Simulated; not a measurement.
# How the atoms of MoS₂ vibrate

MoS₂, trigonal, space group R3m (No. 160); a = 3.143 Å and c = 18.846 Å. The arrows show how the atoms move in one of the vibrations at the zone centre; half a period later all arrows turn round. Modes computed with PBEsol by linear response (a plane-wave cutoff of 420 eV and 9 × 9 × 9 k-points), at the computed lattice constants.

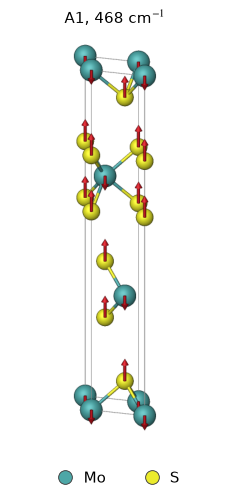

The A1 mode at 468 cm⁻¹: S has 60 % of the kinetic energy.

Run time: 28 s on 8 threads of Arm Neoverse V2, shared host (DFPT phonons, PBEsol, MoS2, 3 atoms, k-mesh 9×9×9, cutoff 420 eV).
